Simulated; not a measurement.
# How much light does one layer of GeI₂ absorb?

A sheet of GeI₂, a = 4.306 Å in the plane. Its cell was built from a single layer of PbI₂, with all Pb replaced by Ge. The run used PBE, for independent particles, on a mesh of 15 × 15 × 1 k-points, with Gaussian lines of 0.17 eV full width. The curve is for a free sheet in a vacuum, with light falling on it at a right angle.

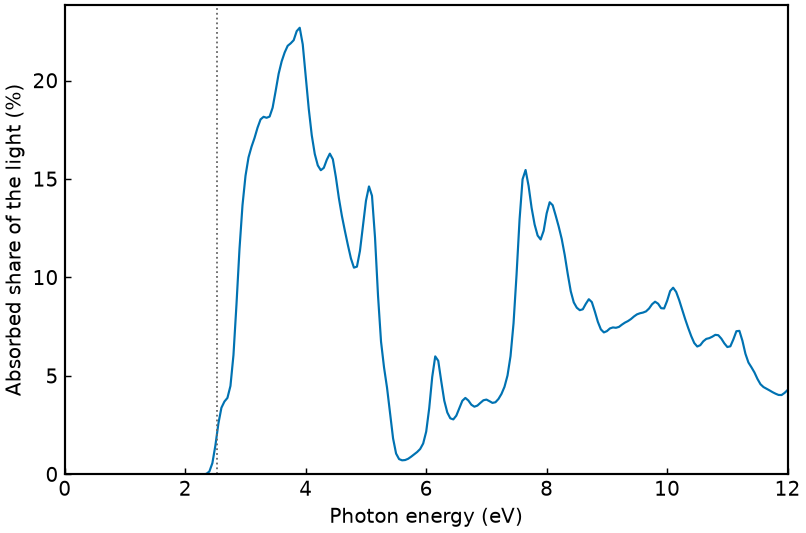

The dotted line marks the smallest vertical gap on the mesh, 2.53 eV. In the range drawn absorption is strongest at 3.9 eV, where the sheet takes up 22.7 % of the light.

The attraction between electron and hole, which binds excitons especially strongly in sheets, is left out. Local fields are left out too. The smallest gap of all, 2.12 eV on the mesh, is indirect; the weak absorption that sets in there needs phonons and is missing here. Two errors of the gap work against each other: PBE as a rule makes it too small, and leaving out spin–orbit coupling, which is sizeable for I, as a rule makes it too large. Whether the sheet is stable in this form isn't tested.

Values given without a source come from calculations.

The run (SCF and optical response, PBE, GeI2, 3 atoms, k-mesh 7×7×1, cutoff 420 eV, dense mesh 15×15×1) took 27 s on 4 threads of Intel Xeon Platinum 8375C at 2.90GHz (Ice Lake), shared host.
